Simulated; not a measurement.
# V_K (0) in a 54-atom cell of KBr (Fm-3m)

How does the lattice of KBr (Fm-3m) respond to V_K at charge 0, and which states lie at the filling edge? The model is a cell of 54 host atoms with 1 K taken out.

Main program and level: unnamed code; plane-wave PAW DFT, PBEsol; relaxation and single points of a defect supercell.

## (1) Starting point

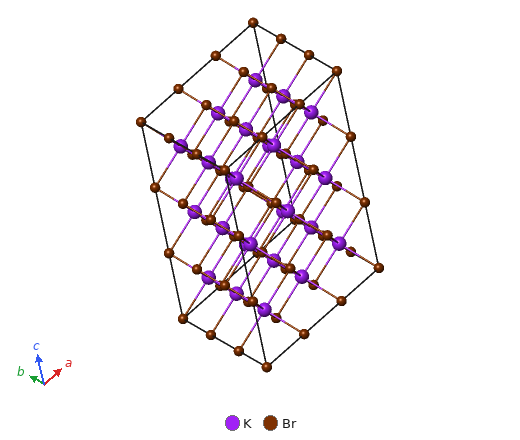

Start, viewed slightly off an axis; potassium purple, bromine brown. Bonds to atoms that aren't drawn are left out. Some periodic images of atoms are drawn too.

The cell holds 53 atoms: 26 K and 27 Br. Its edges and angles: a = 13.895 Å, b = 13.895 Å, c = 13.895 Å, α = 60.0°, β = 60.0°, γ = 60.0°. It derives from KBr (space group Fm-3m). Nearest the centre at fractional (0.667, 0.667, 0.333): Br28 at 3.27 Å, Br44 at 3.27 Å, Br32 at 3.27 Å, Br34 at 3.27 Å, Br46 at 3.27 Å, Br50 at 3.27 Å, K15 at 4.63 Å, K39 at 4.63 Å.

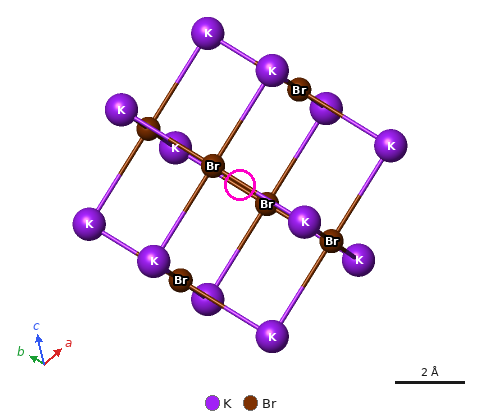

The atoms within 5 Å of the centre. A ring marks the centre wherever it is empty.

Known beforehand: the electronic dielectric constant, 2.62, and the static one, 5.31, from a response run on this crystal (DFPT, PBEsol) at that run's own cell.

The cell's shortest repeat is 13.9 Å.

The run is spin-polarised, with the moment locked to 1 μB.

## (2) Relaxation, PBEsol

Each atom starts 0.05 Å or so off its site in a random direction: a symmetric start keeps its symmetry, and would miss off-centre moves and Jahn–Teller distortions. Forces are taken at one point at (¼, ¼, ¼). The electron count is odd, so at least one spin is unpaired; this run locks the moment at 1 μB.

The input, q0_M1.relax/input.yaml:

```yaml
crystal:
  lattice:
    - [0.0, 9.82489774, 9.82489774]
    - [9.82489774, 0.0, 9.82489774]
    - [9.82489774, 9.82489774, 0.0]
  atoms:
    - { symbol: K, position: [0.0, 0.0, 0.0] }
    - { symbol: Br, position: [0.16666667, 0.16666667, 0.16666667] }
    - { symbol: K, position: [0.0, 0.0, 0.33333333] }
    - { symbol: Br, position: [0.16666667, 0.16666667, 0.5] }
    - { symbol: K, position: [0.0, 0.0, 0.66666667] }
    - { symbol: Br, position: [0.16666667, 0.16666667, 0.83333333] }
    - { symbol: K, position: [0.0, 0.33333333, 0.0] }
    - { symbol: Br, position: [0.16666667, 0.5, 0.16666667] }
    - { symbol: K, position: [0.0, 0.33333333, 0.33333333] }
    - { symbol: Br, position: [0.16666667, 0.5, 0.5] }
    - { symbol: K, position: [0.0, 0.33333333, 0.66666667] }
    - { symbol: Br, position: [0.16666667, 0.5, 0.83333333] }
    - { symbol: K, position: [0.0, 0.66666667, 0.0] }
    - { symbol: Br, position: [0.16666667, 0.83333333, 0.16666667] }
    - { symbol: K, position: [0.0, 0.66666667, 0.33333333] }
    - { symbol: Br, position: [0.16666667, 0.83333333, 0.5] }
    - { symbol: K, position: [0.0, 0.66666667, 0.66666667] }
    - { symbol: Br, position: [0.16666667, 0.83333333, 0.83333333] }
    - { symbol: K, position: [0.33333333, 0.0, 0.0] }
    - { symbol: Br, position: [0.5, 0.16666667, 0.16666667] }
    - { symbol: K, position: [0.33333333, 0.0, 0.33333333] }
    - { symbol: Br, position: [0.5, 0.16666667, 0.5] }
    - { symbol: K, position: [0.33333333, 0.0, 0.66666667] }
    - { symbol: Br, position: [0.5, 0.16666667, 0.83333333] }
    - { symbol: K, position: [0.33333333, 0.33333333, 0.0] }
    - { symbol: Br, position: [0.5, 0.5, 0.16666667] }
    - { symbol: K, position: [0.33333333, 0.33333333, 0.33333333] }
    - { symbol: Br, position: [0.5, 0.5, 0.5] }
    - { symbol: K, position: [0.33333333, 0.33333333, 0.66666667] }
    - { symbol: Br, position: [0.5, 0.5, 0.83333333] }
    - { symbol: K, position: [0.33333333, 0.66666667, 0.0] }
    - { symbol: Br, position: [0.5, 0.83333333, 0.16666667] }
    - { symbol: K, position: [0.33333333, 0.66666667, 0.33333333] }
    - { symbol: Br, position: [0.5, 0.83333333, 0.5] }
    - { symbol: K, position: [0.33333333, 0.66666667, 0.66666667] }
    - { symbol: Br, position: [0.5, 0.83333333, 0.83333333] }
    - { symbol: K, position: [0.66666667, 0.0, 0.0] }
    - { symbol: Br, position: [0.83333333, 0.16666667, 0.16666667] }
    - { symbol: K, position: [0.66666667, 0.0, 0.33333333] }
    - { symbol: Br, position: [0.83333333, 0.16666667, 0.5] }
    - { symbol: K, position: [0.66666667, 0.0, 0.66666667] }
    - { symbol: Br, position: [0.83333333, 0.16666667, 0.83333333] }
    - { symbol: K, position: [0.66666667, 0.33333333, 0.0] }
    - { symbol: Br, position: [0.83333333, 0.5, 0.16666667] }
    - { symbol: K, position: [0.66666667, 0.33333333, 0.33333333] }
    - { symbol: Br, position: [0.83333333, 0.5, 0.5] }
    - { symbol: K, position: [0.66666667, 0.33333333, 0.66666667] }
    - { symbol: Br, position: [0.83333333, 0.5, 0.83333333] }
    - { symbol: K, position: [0.66666667, 0.66666667, 0.0] }
    - { symbol: Br, position: [0.83333333, 0.83333333, 0.16666667] }
    - { symbol: Br, position: [0.83333333, 0.83333333, 0.5] }
    - { symbol: K, position: [0.66666667, 0.66666667, 0.66666667] }
    - { symbol: Br, position: [0.83333333, 0.83333333, 0.83333333] }
  host:
    repeats: [3, 3, 3]
    atoms:
      - { symbol: K, position: [0.0, 0.0, 0.0] }
      - { symbol: Br, position: [0.5, 0.5, 0.5] }
basis:
  ecutwfc: 420
  xc_grid: 2
hamiltonian:
  xc: pbesol
  pseudopotentials: { kind: paw, paw: { folder: soft_1 }, xc_functional: pbe }
kpoints:
  mp_grid: { grid: [1, 1, 1], shift: [0.25, 0.25, 0.25] }
magnetization:
  spin_polarized: true
  initial_magnetization: 1
  spin_locking: { lock_magnetization: hard }
scf:
  occupations: { method: fixed }
  max_iter: 80
output:
  forces: true
  charged_corrections:
    epsilon: 2.62
    static_epsilon: 5.31
    defect_position: [0.666667, 0.666667, 0.333333]
relax:
  f_tol: 0.02
  max_steps: 80
  random_displacement: { amplitude: 0.05, seed: 7895 }
checkpoint:
  write: "../q0_M1.relax.run"
  compress: false
  write_wavefunctions: true
  write_every: 100000
```

Run with:

```
$ dft run input.yaml --threads 8 --pin off --max-ram 15073MiB --backend cpu --events-out ev --progress --plain --runs-dir out
```

Numbers of over 12 decimals in the logs are rounded to 6 here.

The program printed:

```text
[... repeated set-up lines and file paths are left out, and long positions are rounded to six places ...]
Engine: dft, aarch64-unknown-linux-gnu
Pseudopotentials: kind: paw
Pseudopotential: K, paw, valence charge 9, recommended cutoff 420 eV (normal), soft_1/K.paw
Pseudopotential: Br, paw, valence charge 7, recommended cutoff 420 eV (normal), soft_1/Br.paw
Functional definition: PBEsol
  exchange = pbesol_x
  correlation = pbesol_c
Crystal: 53 atoms, lattice volume = 1896.768 Å³
Basis set: ecut = 420 eV, 37117 PW (Γ), exchange–correlation on 192×192×192 points (8 copies of the dense FFT grid, shifted against one another)
Bands: 265, of which v1, the nominal top of the filled ones, is band 212 counted from 1 (211 counted from 0)
Symmetry: 1 space group operations
k-points: 1
Non-local potential: K, projectors of the file, l = 0: 3, l = 1: 2, l = 2: 2
Non-local potential: Br, projectors of the file, l = 0: 2, l = 1: 2, l = 2: 2
PAW form: soft (Blöchl's): semilocal exchange-correlation on the pseudo side does not see the compensation charge
PAW frozen core: K, regenerated for the run's functional, and the local potential with it (the file was generated under x = pbe(κ = 0.804, μ = 0.219515), c = pbe(β = 0.066725))
PAW frozen core: Br, regenerated for the run's functional, and the local potential with it (the file was generated under x = pbe(κ = 0.804, μ = 0.219515), c = pbe(β = 0.066725))
PAW one-centre angular grid: K, 110 points (default); XC on 64 Gauss nodes
PAW one-centre angular grid: Br, 110 points (default); XC on 64 Gauss nodes
Initial density: superposition of atomic densities (chi_scale 0.1, normalization cell, long waves kept (reshape's long-wave potential 0.20 eV rms))
Starting moments: Σ|m| = 1 μB on 53 of 53 sites
Initial wavefunctions: pseudopotential atomic-orbital guess
Functional: x = pbesol(κ = 0.804, μ = 0.123457), c = pbesol(β = 0.046)
SCF iter   1: F=—  HF=-113410.122071 eV  |F-HF|=—  |Δ(HF+E_count)|=         —  Δρ=1.90e-2 (↑1.75e-2 ↓1.90e-2)  dr2=4.64e1  dr2_m=9.09e-2  M=1.000 μB ∫|m|=1.046 μB  β_m=0.30  ethr=3.10e-3  ⟨swp⟩=7.0  Hψ=1526  notcnv=0  defer=102
preconditioner: auto → Resta (q_TF=auto, 2.125 Å⁻¹)  ε∞=2.4  [insulator: Δε(μ)=0.056 eV  Ē_g=14.122 eV  n_scr=330 (ndim 8)  ℏωp=16.4 eV  f_vac=0.007  ε∞_Penn≈2.4]
spin=Collinear: Resta preconditioning applied to the charge; magnetization (m = ρ↑ − ρ↓) channel mixes plain (no charge-response kernel on spin).
SCF iter   2: F=—  HF=-113397.437146 eV  |F-HF|=—  |Δ(HF+E_count)|=    1.27e1  Δρ=1.10e-2 (↑9.56e-3 ↓1.10e-2)  dr2=1.63e1  dr2_m=6.92e-2  M=1.000 μB ∫|m|=1.057 μB  β_m=0.48  ethr=3.10e-3  ⟨swp⟩=2.0  Hψ=902  notcnv=0  defer=100
SCF iter   3: F=—  HF=-113392.034817 eV  |F-HF|=—  |Δ(HF+E_count)|=    5.40e0  Δρ=9.41e-3 (↑3.08e-3 ↓9.41e-3)  dr2=7.35e0  dr2_m=2.89e-1  M=1.000 μB ∫|m|=1.118 μB  β_m=0.41  ethr=3.10e-3  ⟨swp⟩=2.5  Hψ=868  notcnv=0  defer=102
[...]
SCF iter   7: F=—  HF=-113391.118978 eV  |F-HF|=—  |Δ(HF+E_count)|=   1.69e-1  Δρ=7.04e-3 (↑8.16e-4 ↓7.04e-3)  dr2=3.63e0  dr2_m=1.94e-1  M=1.000 μB ∫|m|=1.107 μB  β_m=0.33  ethr=4.46e-4  ⟨swp⟩=2.5  Hψ=808  notcnv=0  defer=103
SCF iter   8: F=—  HF=-113390.905652 eV  |F-HF|=—  |Δ(HF+E_count)|=   2.13e-1  Δρ=5.12e-3 (↑5.25e-4 ↓5.12e-3)  dr2=1.82e0  dr2_m=1.07e-1  M=1.000 μB ∫|m|=1.089 μB  β_m=0.34  ethr=4.46e-4  ⟨swp⟩=1.5  Hψ=567  notcnv=0  defer=103
SCF iter   9: F=—  HF=-113390.858429 eV  |F-HF|=—  |Δ(HF+E_count)|=   4.72e-2  Δρ=4.18e-3 (↑4.99e-4 ↓4.18e-3)  dr2=1.18e0  dr2_m=7.09e-2  M=1.000 μB ∫|m|=1.077 μB  β_m=0.49  ethr=4.30e-4  ⟨swp⟩=1.0  Hψ=434  notcnv=0  defer=96
SCF iter  10: F=—  HF=-113390.859341 eV  |F-HF|=—  |Δ(HF+E_count)|=   9.12e-4  Δρ=5.39e-3 (↑4.13e-4 ↓5.39e-3)  dr2=2.03e0  dr2_m=1.24e-1  M=1.000 μB ∫|m|=1.088 μB  β_m=0.42  ethr=2.78e-4  ⟨swp⟩=2.5  Hψ=610  notcnv=0  defer=103
[...]
SCF iter  71: F=-113390.719262 eV  HF=-113390.756594 eV  |F-HF|=3.73e-2  |Δ(HF+E_count)|=   1.67e-5  Δρ=9.74e-4 (↑4.34e-6 ↓9.74e-4)  dr2=4.82e-2  dr2_m=4.11e-3  M=1.000 μB ∫|m|=1.043 μB  β_m=0.02  ethr=1.54e-8  ⟨swp⟩=1.0  Hψ=434  notcnv=0  defer=102  recentre
SCF iter  72: F=—  HF=-113390.756579 eV  |F-HF|=—  |Δ(HF+E_count)|=   1.46e-5  Δρ=3.27e-4 (↑4.19e-6 ↓3.27e-4)  dr2=5.20e-3  dr2_m=4.64e-4  M=1.000 μB ∫|m|=1.039 μB  β_m=0.00  ethr=1.54e-8  ⟨swp⟩=1.0  Hψ=434  notcnv=0  defer=102
SCF iter  73: F=—  HF=-113390.756577 eV  |F-HF|=—  |Δ(HF+E_count)|=   2.07e-6  Δρ=4.99e-5 (↑3.71e-6 ↓4.99e-5)  dr2=1.14e-4  dr2_m=1.11e-5  M=1.000 μB ∫|m|=1.039 μB  β_m=0.02  ethr=1.54e-8  ⟨swp⟩=1.0  Hψ=434  notcnv=0  defer=102
SCF iter  74: F=—  HF=-113390.756577 eV  |F-HF|=—  |Δ(HF+E_count)|=   2.17e-7  Δρ=2.89e-5 (↑2.45e-6 ↓2.89e-5)  dr2=3.55e-5  dr2_m=3.90e-6  M=1.000 μB ∫|m|=1.039 μB  β_m=0.07  ethr=1.54e-8  ⟨swp⟩=1.0  Hψ=434  notcnv=0  defer=102
SCF iter  75: F=—  HF=-113390.756577 eV  |F-HF|=—  |Δ(HF+E_count)|=   2.56e-7  Δρ=1.40e-4 (↑2.15e-6 ↓1.40e-4)  dr2=9.49e-4  dr2_m=8.56e-5  M=1.000 μB ∫|m|=1.039 μB  β_m=0.05  ethr=8.40e-9  ⟨swp⟩=1.0  Hψ=434  notcnv=0  defer=102  recentre
SCF iter  76: F=—  HF=-113390.756577 eV  |F-HF|=—  |Δ(HF+E_count)|=   2.64e-7  Δρ=5.31e-5 (↑1.72e-6 ↓5.31e-5)  dr2=1.37e-4  dr2_m=1.25e-5  M=1.000 μB ∫|m|=1.039 μB  β_m=0.52  ethr=8.40e-9  ⟨swp⟩=1.0  Hψ=434  notcnv=0  defer=102
SCF iter  77: F=—  HF=-113390.756578 eV  |F-HF|=—  |Δ(HF+E_count)|=   1.21e-6  Δρ=5.29e-5 (↑1.11e-6 ↓5.29e-5)  dr2=1.33e-4  dr2_m=1.22e-5  M=1.000 μB ∫|m|=1.039 μB  β_m=0.31  ethr=8.40e-9  ⟨swp⟩=1.0  Hψ=434  notcnv=0  defer=102
SCF iter  78: F=—  HF=-113390.756578 eV  |F-HF|=—  |Δ(HF+E_count)|=   7.47e-7  Δρ=6.22e-5 (↑5.82e-7 ↓6.22e-5)  dr2=2.06e-4  dr2_m=1.69e-5  M=1.000 μB ∫|m|=1.039 μB  β_m=0.19  ethr=8.40e-9  ⟨swp⟩=1.0  Hψ=972  notcnv=0
SCF iter  79: F=—  HF=-113390.756579 eV  |F-HF|=—  |Δ(HF+E_count)|=   1.30e-6  Δρ=2.57e-4 (↑4.95e-7 ↓2.57e-4)  dr2=3.24e-3  dr2_m=2.88e-4  M=1.000 μB ∫|m|=1.040 μB  β_m=0.12  ethr=8.40e-9  ⟨swp⟩=1.0  Hψ=972  notcnv=0  recentre
SCF iter  80: F=—  HF=-113390.756578 eV  |F-HF|=—  |Δ(HF+E_count)|=   1.31e-6  Δρ=8.83e-5 (↑6.76e-7 ↓8.83e-5)  dr2=3.66e-4  dr2_m=3.38e-5  M=1.000 μB ∫|m|=1.039 μB  β_m=0.07  ethr=8.40e-9  ⟨swp⟩=1.0  Hψ=972  notcnv=0
Error: did not converge after 80 iterations: dr2 = 3.66e-4 (threshold 1.00e-5), under the density mixer `msr1`, which `scf.mixing.algorithm: auto` chose by the deck's other keys (a typed `msr1` with `scf.mixing.negative_modes: turned` turns such directions [...]
```

Run time: 2.1 min. Hardware: 8 threads of Arm Neoverse V2, shared host; peak memory 4.5 GiB.

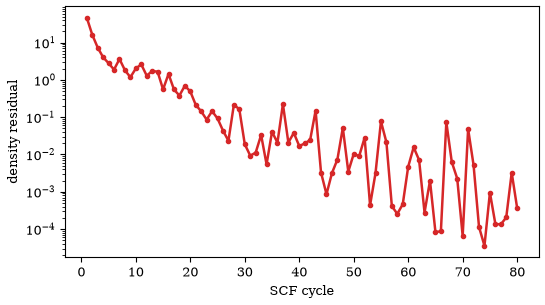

Residual by cycle in this run.

No converged result was reached; the numbers in the log don't describe the system.

After 80 cycles the residual stands at 3.7e-4, against 0.020 at cycle 41 and a least value of 3.6e-5. The cap of 80 cycles in the input ended the loop.

The program's message: “Error: did not converge after 80 iterations: dr2 = 3.66e-4 (threshold 1.00e-5), under the density mixer `msr1`, which `scf.mixing.algorithm: auto` chose by the deck's other keys (a typed `msr1` with ` …”

[end of part 1 of 3]

[Logs are printed without paths, hosts, clocks, repeated set-up lines and the standing remarks that a program may print on its own settings, such as how far it seeks lower states.]

[Hosts, paths, dates, database ids (printed as entryN), source tags and the programs' standing remarks are cut or masked in the printed files.]

[A defect's name tells the site on which it was built; relaxed atoms can leave that site.]

[For some hosts the program warned that the k-mesh of the response run may be too coarse for force constants and the static dielectric constant; such warnings are not shown here.]
